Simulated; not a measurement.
**Mg_i (4-fold void) in MgS (F-43m), charge −1**

One charge state (−1) of a self-interstitial in MgS (F-43m), run in a cell of 54 host atoms with 1 Mg put in.

Program: an electronic-structure code. Level of theory: plane-wave PAW DFT, r2SCAN; relaxation and single points of a defect supercell at fixed charge in a uniform background. Results are calculated unless marked as measured.

## Step 1: The starting structure

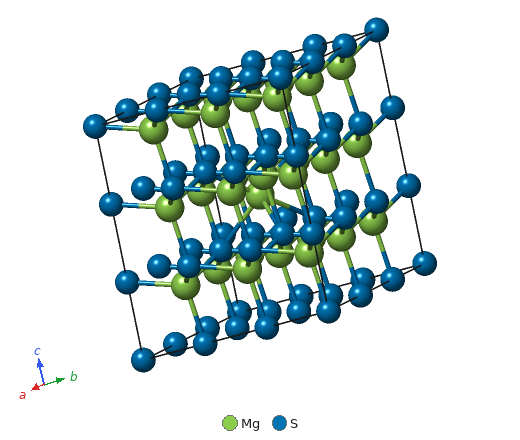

The cell as given, slightly off an axis (magnesium green, sulfur blue). Bonds to atoms that aren't drawn are left out. Some periodic images of atoms are drawn too.

The cell holds 55 atoms: 28 Mg and 27 S. Cell: a = 12.014 Å, b = 12.014 Å, c = 12.014 Å, α = 60.0°, β = 60.0°, γ = 60.0°. It derives from MgS (space group F-43m). Nearest the centre at fractional (0.250, 0.250, 0.917): Mg55 at 0.00 Å, Mg25 at 2.45 Å, Mg7 at 2.45 Å, Mg19 at 2.45 Å, Mg29 at 2.45 Å, S8 at 2.83 Å, S20 at 2.83 Å, S30 at 2.83 Å. The cell carries charge −1.

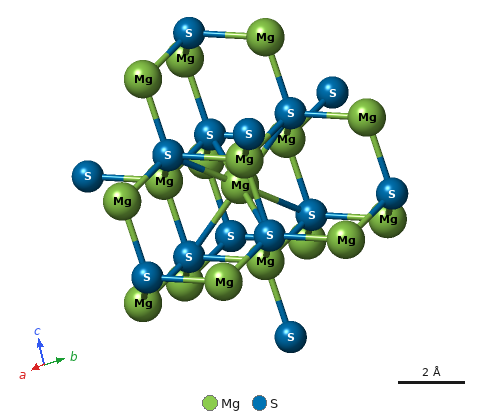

The atoms within 5 Å of the centre.

Structure file:

```xyz
55
Lattice="0.0000 8.4952 8.4952 8.4952 0.0000 8.4952 8.4952 8.4952 0.0000" Properties=species:S:1:pos:R:3 pbc="T T T"
Mg    0.0000    0.0000    0.0000
S     1.4159    1.4159    1.4159
Mg    2.8317    2.8317    0.0000
S     4.2476    4.2476    1.4159
Mg    5.6634    5.6634    0.0000
S     7.0793    7.0793    1.4159
Mg    2.8317    0.0000    2.8317
S     4.2476    1.4159    4.2476
Mg    5.6634    2.8317    2.8317
S     7.0793    4.2476    4.2476
Mg    8.4952    5.6634    2.8317
S     9.9110    7.0793    4.2476
Mg    5.6634    0.0000    5.6634
S     7.0793    1.4159    7.0793
Mg    8.4952    2.8317    5.6634
S     9.9110    4.2476    7.0793
Mg   11.3269    5.6634    5.6634
S    12.7427    7.0793    7.0793
Mg    0.0000    2.8317    2.8317
S     1.4159    4.2476    4.2476
Mg    2.8317    5.6634    2.8317
S     4.2476    7.0793    4.2476
Mg    5.6634    8.4952    2.8317
S     7.0793    9.9110    4.2476
Mg    2.8317    2.8317    5.6634
S     4.2476    4.2476    7.0793
Mg    5.6634    5.6634    5.6634
S     7.0793    7.0793    7.0793
Mg    8.4952    8.4952    5.6634
S     9.9110    9.9110    7.0793
Mg    5.6634    2.8317    8.4952
S     7.0793    4.2476    9.9110
Mg    8.4952    5.6634    8.4952
S     9.9110    7.0793    9.9110
Mg   11.3269    8.4952    8.4952
S    12.7427    9.9110    9.9110
Mg    0.0000    5.6634    5.6634
S     1.4159    7.0793    7.0793
Mg    2.8317    8.4952    5.6634
S     4.2476    9.9110    7.0793
Mg    5.6634   11.3269    5.6634
S     7.0793   12.7427    7.0793
Mg    2.8317    5.6634    8.4952
S     4.2476    7.0793    9.9110
Mg    5.6634    8.4952    8.4952
S     7.0793    9.9110    9.9110
Mg    8.4952   11.3269    8.4952
S     9.9110   12.7427    9.9110
Mg    5.6634    5.6634   11.3269
S     7.0793    7.0793   12.7427
Mg    8.4952    8.4952   11.3269
S     9.9110    9.9110   12.7427
Mg   11.3269   11.3269   11.3269
S    12.7427   12.7427   12.7427
Mg    9.9110    9.9110    4.2476
```

Screening for the image-charge correction: ε∞ = 4.14, ε0 = 6.73, computed on the host (DFPT, PBEsol, on the r2SCAN cell), and a cell off the functional's own equilibrium shifts the ionic part.

The cell's shortest repeat is 12.0 Å.

The total moment is held at 1 μB.

## Step 2: Relaxation, r2SCAN

Random displacements of about 0.05 Å break the site symmetry at the start, so that the relaxation can reach a distorted minimum if there is one. Forces are taken at one point at (¼, ¼, ¼). The cell holds 1 electron more than the neutral one, with a uniform background that keeps it neutral on the whole. The electron count is odd, so at least one spin is unpaired; this run locks the moment at 1 μB.

qm1_M1.relax/input.yaml reads:

```yaml
crystal:
  lattice:
    - [0.0, 2.83172021, 2.83172021]
    - [2.83172021, 0.0, 2.83172021]
    - [2.83172021, 2.83172021, 0.0]
  atoms:
    - { symbol: Mg, position: [0.0, 0.0, 0.0] }
    - { symbol: S, position: [0.25, 0.25, 0.25] }
  supercell: [3, 3, 3]
  defects: [{ interstitial: { symbol: Mg, position: [0.25, 0.25, 0.916667] } }]
total_charge: -1
basis:
  ecutwfc: 500
  xc_grid: 2
hamiltonian:
  xc: r2scan
  pseudopotentials: { kind: paw, paw: { folder: soft_1 } }
kpoints:
  mp_grid: { grid: [1, 1, 1], shift: [0.25, 0.25, 0.25] }
magnetization:
  spin_polarized: true
  initial_magnetization: 1
  spin_locking: { lock_magnetization: hard }
scf:
  occupations: { method: fixed }
  max_iter: 100
output:
  forces: true
  charged_corrections: { epsilon: 4.14, static_epsilon: 6.73 }
relax:
  f_tol: 0.02
  max_steps: 80
  random_displacement: { amplitude: 0.05, seed: 6063 }
checkpoint:
  write: "../qm1_M1.relax.run"
  compress: false
  write_wavefunctions: true
  write_every: 100000
```

The run is started by

```console
$ dft run input.yaml --threads 4 --pin off --max-ram 15073MiB --backend cpu --events-out ev --progress --plain --runs-dir out
```

Numbers of over 12 decimals in the logs are rounded to 6 here.

Log:

```text
[... repeated set-up lines and file paths are left out, and long positions are rounded to six places ...]
Warning: This run holds its total moment fixed (magnetization.spin_locking.lock_magnetization: hard) and mixes its density by anderson or broyden (scf.mixing.algorithm, typed or taken by auto). [...]
Engine: dft, aarch64-unknown-linux-gnu
Pseudopotentials: kind: paw
Pseudopotential: Mg, paw, valence charge 10, recommended cutoff 500 eV (meta_gga), soft_1/Mg.paw
Pseudopotential: S, paw, valence charge 6, recommended cutoff 500 eV (meta_gga), soft_1/S.paw
Functional definition: r2SCAN
  parameter k0 = 0.174
  parameter k1 = 0.065
  parameter a1 = 4.9479
  exchange = r2scan_x(k0 = k0, k1 = k1, a1 = a1)
  correlation = r2scan_c
Crystal: 55 atoms, lattice volume = 1226.153 Å³
Basis set: ecut = 500 eV, 30923 PW (Γ), exchange–correlation on 180×180×180 points (8 copies of the dense FFT grid, shifted against one another)
Bands: 277, of which v1, the nominal top of the filled ones, is band 222 counted from 1 (221 counted from 0)
Symmetry: 1 space group operations
k-points: 1
Non-local potential: Mg, projectors of the file, l = 0: 3, l = 1: 2, l = 2: 1
Non-local potential: S, projectors of the file, l = 0: 2, l = 1: 2, l = 2: 1
PAW form: soft (Blöchl's): semilocal exchange-correlation on the pseudo side does not see the compensation charge
PAW frozen core: Mg, regenerated for the run's functional (the file was generated under x = pbe(κ = 0.804, μ = 0.219515), c = pbe(β = 0.066725))
PAW frozen core: S, regenerated for the run's functional (the file was generated under x = pbe(κ = 0.804, μ = 0.219515), c = pbe(β = 0.066725))
PAW one-centre angular grid: Mg, 302 points (default); XC on 224 Gauss nodes
PAW one-centre angular grid: S, 302 points (default); XC on 160 Gauss nodes
Initial density: superposition of atomic densities (chi_scale 0.1, normalization cell, long waves kept (reshape's long-wave potential 0.18 eV rms))
Starting moments: Σ|m| = 1 μB on 55 of 55 sites
Initial wavefunctions: pseudopotential atomic-orbital guess
Functional: x = r2scan, c = r2scan; τ floored in thin density (d = 2e-4 eV/Å³)
SCF iter   1: F=—  HF=-78468.698782 eV  |F-HF|=—  |Δ(HF+E_count)|=         —  Δρ=1.96e-2 (↑1.76e-2 ↓1.96e-2)  dr2=1.88e1  dr2_τ=1.02e-1  dr2_m=2.05e-2  M=1.000 μB ∫|m|=1.001 μB  β_m=1.20  ethr=3.10e-3  ⟨swp⟩=6.0  Hψ=1618  notcnv=0  defer=104
preconditioner: auto → Resta (q_TF=auto, 2.303 Å⁻¹)  ε∞=3.7  [insulator: Δε(μ)=0.244 eV  Ē_g=8.277 eV  n_scr=258 (ndim 8)  ℏωp=13.6 eV  f_vac=0.000  ε∞_Penn≈3.7]
spin=Collinear: Resta preconditioning applied to the charge; magnetization (m = ρ↑ − ρ↓) channel mixes plain (no charge-response kernel on spin).
SCF iter   2: F=—  HF=-78468.875591 eV  |F-HF|=—  |Δ(HF+E_count)|=   1.77e-1  Δρ=1.34e-2 (↑1.34e-2 ↓1.31e-2)  dr2=9.58e0  dr2_τ=2.75e-2  dr2_m=1.13e-3  M=1.000 μB ∫|m|=1.050 μB  β_m=1.20  ethr=3.10e-3  ⟨swp⟩=3.0  Hψ=620  notcnv=0  defer=100  κ⁻¹=1.0e0(r=1)
SCF iter   3: F=—  HF=-78470.165783 eV  |F-HF|=—  |Δ(HF+E_count)|=    1.29e0  Δρ=3.99e-3 (↑3.99e-3 ↓3.85e-3)  dr2=8.05e-1  dr2_τ=4.56e-3  dr2_m=7.07e-3  M=1.000 μB ∫|m|=1.098 μB  β_m=1.20  ethr=2.16e-3  ⟨swp⟩=4.0  Hψ=1456  notcnv=0  defer=102  κ⁻¹=2.0e-2(r=2)
SCF iter   4: F=—  HF=-78470.388056 eV  |F-HF|=—  |Δ(HF+E_count)|=   2.22e-1  Δρ=2.58e-3 (↑2.43e-3 ↓2.58e-3)  dr2=3.30e-1  dr2_τ=1.49e-3  dr2_m=1.31e-3  M=1.000 μB ∫|m|=1.068 μB  β_m=1.20  ethr=1.82e-4  ⟨swp⟩=2.0  Hψ=532  notcnv=0  defer=106  κ⁻¹=9.9e-3(r=3)
SCF iter   5: F=—  HF=-78470.445814 eV  |F-HF|=—  |Δ(HF+E_count)|=   5.78e-2  Δρ=7.32e-4 (↑7.13e-4 ↓7.32e-4)  dr2=2.57e-2  dr2_τ=1.76e-4  dr2_m=1.39e-3  M=1.000 μB ∫|m|=1.054 μB  β_m=1.20  ethr=7.45e-5  ⟨swp⟩=3.5  Hψ=856  notcnv=0  defer=107  κ⁻¹=2.2e-3(r=4)
SCF iter   6: F=—  HF=-78470.453051 eV  |F-HF|=—  |Δ(HF+E_count)|=   7.24e-3  Δρ=5.04e-4 (↑4.85e-4 ↓5.04e-4)  dr2=1.11e-2  dr2_τ=6.80e-5  dr2_m=1.10e-5  M=1.000 μB ∫|m|=1.056 μB  β_m=1.20  ethr=5.81e-6  ⟨swp⟩=2.0  Hψ=625  notcnv=0  defer=107  κ⁻¹=2.4e-4(r=5)
SCF iter   7: F=—  HF=-78470.459032 eV  |F-HF|=—  |Δ(HF+E_count)|=   5.98e-3  Δρ=2.04e-4 (↑2.04e-4 ↓1.83e-4)  dr2=1.71e-3  dr2_τ=1.67e-5  dr2_m=1.36e-5  M=1.000 μB ∫|m|=1.058 μB  β_m=1.20  ethr=2.50e-6  ⟨swp⟩=2.0  Hψ=849  notcnv=0  defer=107  κ⁻¹=6.4e-5(r=6)
SCF iter   8: F=—  HF=-78470.460651 eV  |F-HF|=—  |Δ(HF+E_count)|=   1.62e-3  Δρ=1.05e-4 (↑1.05e-4 ↓1.03e-4)  dr2=4.35e-4  dr2_τ=3.87e-6  dr2_m=7.89e-7  M=1.000 μB ∫|m|=1.056 μB  β_m=1.20  ethr=3.86e-7  ⟨swp⟩=2.0  Hψ=723  notcnv=0  defer=107  κ⁻¹=1.0e-5(r=7)
SCF iter   9: F=—  HF=-78470.460839 eV  |F-HF|=—  |Δ(HF+E_count)|=   1.88e-4  Δρ=3.45e-5 (↑3.45e-5 ↓3.28e-5)  dr2=4.38e-5  dr2_τ=2.92e-7  dr2_m=1.27e-6  M=1.000 μB ∫|m|=1.055 μB  β_m=1.20  ethr=9.82e-8  ⟨swp⟩=2.0  Hψ=839  notcnv=0  defer=107  κ⁻¹=3.2e-6(r=8)
SCF iter  10: F=—  HF=-78470.460865 eV  |F-HF|=—  |Δ(HF+E_count)|=   2.69e-5  Δρ=1.84e-5 (↑1.84e-5 ↓1.78e-5)  dr2=1.06e-5  dr2_τ=1.59e-7  dr2_m=5.22e-8  M=1.000 μB ∫|m|=1.055 μB  β_m=1.20  ethr=2.26e-9  ⟨swp⟩=4.5  Hψ=1612  notcnv=0  κ⁻¹=4.8e-7(r=8)
SCF iter  11: F=—  HF=-78470.460875 eV  |F-HF|=—  |Δ(HF+E_count)|=   9.94e-6  Δρ=1.02e-5 (↑9.87e-6 ↓1.02e-5)  dr2=3.51e-6  dr2_τ=4.42e-8  dr2_m=4.60e-8  M=1.000 μB ∫|m|=1.056 μB  β_m=1.20  ethr=2.26e-9  ⟨swp⟩=4.0  Hψ=1601  notcnv=0  κ⁻¹=3.9e-6(r=8)
SCF iter  12: F=-78470.460880 eV  HF=-78470.460880 eV  |F-HF|=1.11e-7  |Δ(HF+E_count)|=   4.62e-6  Δρ=3.26e-6 (↑2.79e-6 ↓3.26e-6)  dr2=3.51e-7  dr2_τ=2.31e-9  dr2_m=2.33e-8  M=1.000 μB ∫|m|=1.056 μB  ethr=7.92e-10  ⟨swp⟩=3.5  Hψ=1223  notcnv=0
SCF 1 converged in 12 iterations: F = -78470.460880 eV  dr2 = 3.51e-7
  greatest PAW one-centre occupation: 1.000 electrons in one spin orbital (limit 2), on the Mg atom at site 54 (counted from 0), in its partial waves of l = 0
relax step   1: F+E_penalty+E_count = -78470.46087986 eV  Δ(F+E_penalty+E_count) = +0.000e0 eV  max|allowed force component| = 1.533e0 eV/Å  Δτ_max = 0.0000 Å  (12 SCF iters, dr2 threshold 1.00e-5 eV, accepted)
[... the SCF cycles and remarks between the steps are left out from here to the last step ...]
relax step   2: F+E_penalty+E_count = -78471.70563330 eV  Δ(F+E_penalty+E_count) = -1.245e0 eV  max|allowed force component| = 6.505e-1 eV/Å  Δτ_max = 0.1459 Å  (7 SCF iters, dr2 threshold 1.00e-4 eV, accepted)
relax step   3: F+E_penalty+E_count = -78471.98513159 eV  Δ(F+E_penalty+E_count) = -2.795e-1 eV  max|allowed force component| = 2.899e-1 eV/Å  Δτ_max = 0.2000 Å  (8 SCF iters, dr2 threshold 2.64e-5 eV, accepted)
[...]
SCF iter   3: F=—  HF=-78472.934242 eV  |F-HF|=—  |Δ(HF+E_count)|=   1.11e-3  Δρ=2.18e-4 (↑2.08e-4 ↓2.18e-4)  dr2=1.13e-3  dr2_τ=2.28e-5  dr2_m=1.55e-6  M=1.000 μB ∫|m|=1.170 μB  β_m=1.20  ethr=8.56e-7  ⟨swp⟩=2.0  Hψ=845  notcnv=0  defer=107  κ⁻¹=9.2e-2(r=2)
SCF iter   4: F=—  HF=-78472.935056 eV  |F-HF|=—  |Δ(HF+E_count)|=   8.14e-4  Δρ=5.11e-5 (↑5.09e-5 ↓5.11e-5)  dr2=1.27e-4  dr2_τ=9.64e-7  dr2_m=6.89e-7  M=1.000 μB ∫|m|=1.169 μB  β_m=1.20  ethr=2.54e-7  ⟨swp⟩=2.0  Hψ=897  notcnv=0  defer=104  κ⁻¹=3.8e-3(r=3)
SCF iter   5: F=—  HF=-78472.935131 eV  |F-HF|=—  |Δ(HF+E_count)|=   7.58e-5  Δρ=2.41e-5 (↑2.41e-5 ↓1.94e-5)  dr2=3.12e-5  dr2_τ=8.87e-8  dr2_m=6.15e-7  M=1.000 μB ∫|m|=1.168 μB  β_m=1.20  ethr=2.87e-8  ⟨swp⟩=2.5  Hψ=853  notcnv=0  defer=103  κ⁻¹=1.4e-3(r=4)
SCF iter   6: F=—  HF=-78472.935704 eV  |F-HF|=—  |Δ(HF+E_count)|=   5.73e-4  Δρ=1.21e-5 (↑9.90e-6 ↓1.21e-5)  dr2=7.41e-6  dr2_τ=3.38e-8  dr2_m=1.24e-7  M=1.000 μB ∫|m|=1.168 μB  β_m=1.20  ethr=7.04e-9  ⟨swp⟩=2.0  Hψ=765  notcnv=0  defer=102  κ⁻¹=4.1e-4(r=5)
SCF iter   7: F=—  HF=-78472.935707 eV  |F-HF|=—  |Δ(HF+E_count)|=   2.45e-6  Δρ=5.81e-6 (↑5.79e-6 ↓5.81e-6)  dr2=1.85e-6  dr2_τ=1.17e-8  dr2_m=1.55e-8  M=1.000 μB ∫|m|=1.168 μB  β_m=1.20  ethr=1.67e-9  ⟨swp⟩=2.5  Hψ=764  notcnv=0  defer=102  κ⁻¹=6.2e-5(r=6)
SCF iter   8: F=—  HF=-78472.935708 eV  |F-HF|=—  |Δ(HF+E_count)|=   9.12e-7  Δρ=2.54e-6 (↑2.54e-6 ↓2.29e-6)  dr2=2.54e-7  dr2_τ=1.89e-9  dr2_m=6.00e-9  M=1.000 μB ∫|m|=1.167 μB  β_m=1.20  ethr=4.17e-10  ⟨swp⟩=2.5  Hψ=844  notcnv=0  defer=102  κ⁻¹=1.9e-5(r=7)
SCF iter   9: F=—  HF=-78472.935708 eV  |F-HF|=—  |Δ(HF+E_count)|=   1.74e-7  Δρ=1.36e-6 (↑1.24e-6 ↓1.36e-6)  dr2=6.54e-8  dr2_τ=2.84e-10  dr2_m=7.59e-10  M=1.000 μB ∫|m|=1.167 μB  β_m=1.20  ethr=2.26e-11  ⟨swp⟩=4.5  Hψ=1608  notcnv=0  κ⁻¹=3.4e-6(r=8)
SCF iter  10: F=-78472.935708 eV  HF=-78472.935708 eV  |F-HF|=9.11e-9  |Δ(HF+E_count)|=   4.75e-8  Δρ=6.33e-7 (↑6.33e-7 ↓6.14e-7)  dr2=1.25e-8  dr2_τ=6.76e-11  dr2_m=3.98e-10  M=1.000 μB ∫|m|=1.167 μB  ethr=1.48e-11  ⟨swp⟩=4.0  Hψ=1480  notcnv=0
SCF 19 converged in 10 iterations: F = -78472.935708 eV  dr2 = 1.25e-8
relax step  19: F+E_penalty+E_count = -78472.93570799 eV  Δ(F+E_penalty+E_count) = -6.559e-3 eV  max|allowed force component| = 1.604e-2 eV/Å  Δτ_max = 0.0278 Å  (10 SCF iters, accepted)
NSCF: frozen V_eff on 1 k-points
the band table was solved once a step of the walk had ended and its energy, with any forces and stress, was formed, with the checks that follow a solve (2590 applications of the Hamiltonian). They found nothing against the state; [...]
iter 1 solved again at ethr=2.82e-12 eV; its pass at ethr=3.10e-3 eV (dr2=1.25e-8 eV) is discarded
SCF iter   1: F=—  HF=-78472.935708 eV  |F-HF|=—  |Δ(HF+E_count)|=         —  Δρ=6.33e-7 (↑6.33e-7 ↓6.13e-7)  dr2=1.24e-8  dr2_τ=6.78e-11  dr2_m=3.98e-10  M=1.000 μB ∫|m|=1.167 μB  β_m=1.20  ethr=2.82e-12  ⟨swp⟩=1.0  Hψ=1540  notcnv=0
SCF iter   2: F=-78472.935708 eV  HF=-78472.935708 eV  |F-HF|=3.26e-9  |Δ(HF+E_count)|=   8.89e-9  Δρ=4.57e-7 (↑4.45e-7 ↓4.57e-7)  dr2=7.56e-9  dr2_τ=3.19e-11  dr2_m=5.27e-11  M=1.000 μB ∫|m|=1.167 μB  ethr=2.81e-12  ⟨swp⟩=3.0  Hψ=1073  notcnv=0
SCF 20 converged in 2 iterations: F = -78472.935708 eV  dr2 = 7.56e-9
NSCF: frozen V_eff on 1 k-points
the band table was solved once a step of the walk had ended and its energy, with any forces and stress, was formed, with the checks that follow a solve (1814 applications of the Hamiltonian). They found nothing against the state; [...]
SCF converged after 2 iterations
Stability not checked: this state was not tested for a lower state beside it, because the mixer in use, unlike msr1, does not test its closes by its own steps (another_mixer; see scf.mixing.algorithm and scf.lower_state_search)
Magnetization: 1.0000 μB (222.0000 up, 221.0000 down)
Absolute magnetization: 1.1615 μB (∫|ρ↑−ρ↓|, with the PAW one-centre terms)
Spin contamination: 0.0058 ħ² per cell (⟨S²⟩ above its minimum at these occupations)
Per-site moments (μB) at R_I (Å): [(-0.000146473, 0.992351), (-0.00186137, 0.992351), (0.00129857, 0.996067), [... 52 left out ...]
Free energy (F): -78472.935708 eV
Harris-Foulkes:  -78472.935708 eV  (|F-HF|=3.26e-9)
Internal energy: -78472.935708 eV  (E = F + TS)
E sigma→0 (E₀):  -78472.935708 eV
Fermi energy:    6.312251 (↑ 6.312251, ↓ 6.173000) eV
--- Per-component energies (eV) ---
  E_band       = -10763.677399
  E_kinetic    = 4862.866165
  E_local      = -55327.292893  (includes V_loc(G=0)·N_el)
  E_nonlocal   = 6390.412672
  E_hartree    = 19261.919701
  E_xc         = -3008.501441
  E_vxc        = -3468.499713  (∫ρ·V_xc dr)
  E_paw        = -25196.913369  (= ΣΔE_a)
  E_vpaw       = -1925.886827  (= ΣTr[D̂ρ^β])
  E_aug_tail   = -0.000588  (compensation charges beyond the density's cutoff)
  E_vtau       = 180.884777  (kinetic-family band-sum trace: ∫τ·v_τ [+ j·A + Jᵃ·Aᵃ] dr)
  E_ewald      = -25451.728429
  E_core_change = -3.697527  (= ΣΔE_core)
  E_smearing   = -0.000000  (= −TS)
  E_closure    = 0.000000  (closes the sum)
  E_deformation_potential = -10.642933  (in the stress; not in F)
  Σ components = -78472.935708   (vs F -78472.935708, Δ=0.00e0)
--- Forces (eV/Å), atoms counted from 1 ---
  atom   1  Mg     0.00210849     0.00200611     0.00309554
  atom   2  S     -0.00131298    -0.00068385    -0.00051900
  [... 4 atoms left out ...]
  atom   7  Mg    -0.00455259    -0.00165385     0.01062826
  atom   8  S      0.00663130     0.00004413    -0.00213054
  [... 3 atoms left out ...]
  atom  12  S     -0.00285499     0.00132485    -0.00469053
  [... 6 atoms left out ...]
  atom  19  Mg    -0.00275400    -0.00579835     0.01083791
  atom  20  S      0.00119656     0.00701467    -0.00197906
  [... 4 atoms left out ...]
  atom  25  Mg     0.01008579     0.00979184    -0.00356820
  [... 3 atoms left out ...]
  atom  29  Mg    -0.00717255    -0.00869812    -0.00487200
  atom  30  S     -0.00162512     0.00021933    -0.00153493
  [... 24 atoms left out ...]
  atom  55  Mg     0.01075157     0.01028579    -0.01435060
  max |Σ_I F_I| component: 1.03e-2 eV/Å
--- Charged-cell corrections in eV (Makov–Payne, q = -1.000 e, ε = 6.730) ---
  F (periodic)     = -78472.935708  (uncorrected; the corrections below are reported, never added to it)
  E_corr1          = +0.288690  (monopole, q²α_M/2εL)
  F Makov-Payne    = -78472.647018  (F + E_corr1; no measured alignment; for a localised charge, not one spread in a band: unchecked)
  no potential alignment in this run, which stands beside a crystal: run the host's input off dft write-host-input, and read the two finished runs by dft place-levels (neither reads a slab, a wire or a sheet, whose cell leaves a vacuum)
--- Band table (eV) ---
  k-point 0 ↑: bands = ["-74.0503", "-73.7681", "-73.7680", "-73.7164", [... 269 left out ...] "11.1942", "11.2111", "11.2614", "11.3390"]
  k-point 0 ↓: bands = ["-74.0500", "-73.7682", "-73.7681", "-73.7164", [... 269 left out ...] "11.2146", "11.2318", "11.2954", "11.3626"]
--- Relaxed structure (19 steps of the walk, 16 accepted, 0 SCFs on fresh bases) ---
  F+E_penalty+E_count = -78472.93570799 eV   max|allowed force component| = 1.604e-2 eV/Å
  atoms:
    - { symbol: Mg, position: [-0.003564, -0.003752, 0.012738] }
    - { symbol: S, position: [0.072741, 0.072540, 0.105122] }
    [... 4 atoms left out ...]
    - { symbol: Mg, position: [0.016057, 0.321553, 0.011800] }
    - { symbol: S, position: [0.047440, 0.433805, 0.110590] }
    [... 3 atoms left out ...]
    - { symbol: S, position: [0.099244, 0.411420, 0.745775] }
    [... 6 atoms left out ...]
    - { symbol: Mg, position: [0.321762, 0.015772, 0.011880] }
    - { symbol: S, position: [0.434065, 0.047124, 0.110621] }
    [... 4 atoms left out ...]
    - { symbol: Mg, position: [0.285667, 0.285375, 0.094665] }
    [... 3 atoms left out ...]
    - { symbol: Mg, position: [0.344234, 0.343871, 0.590247] }
    - { symbol: S, position: [0.432421, 0.432185, 0.667848] }
    [... 24 atoms left out ...]
    - { symbol: Mg, position: [0.298841, 0.298509, 0.854454] }
```

The job ended after 22 min (4 threads of Arm Neoverse V1, shared host; peak memory 5.1 GiB; 86 min of CPU time).

[end of part 1 of 2]

[Logs are printed without paths, hosts, clocks, repeated set-up lines and the standing remarks that a program may print on its own settings, such as how far it seeks lower states.]

[Hosts, paths, dates, database ids (printed as entryN), source tags and the programs' standing remarks are cut or masked in the printed files.]

[A defect's name tells the site on which it was built; relaxed atoms can leave that site.]

[For some hosts the program warned that the k-mesh of the response run may be too coarse for force constants and the static dielectric constant; such warnings are not shown here.]
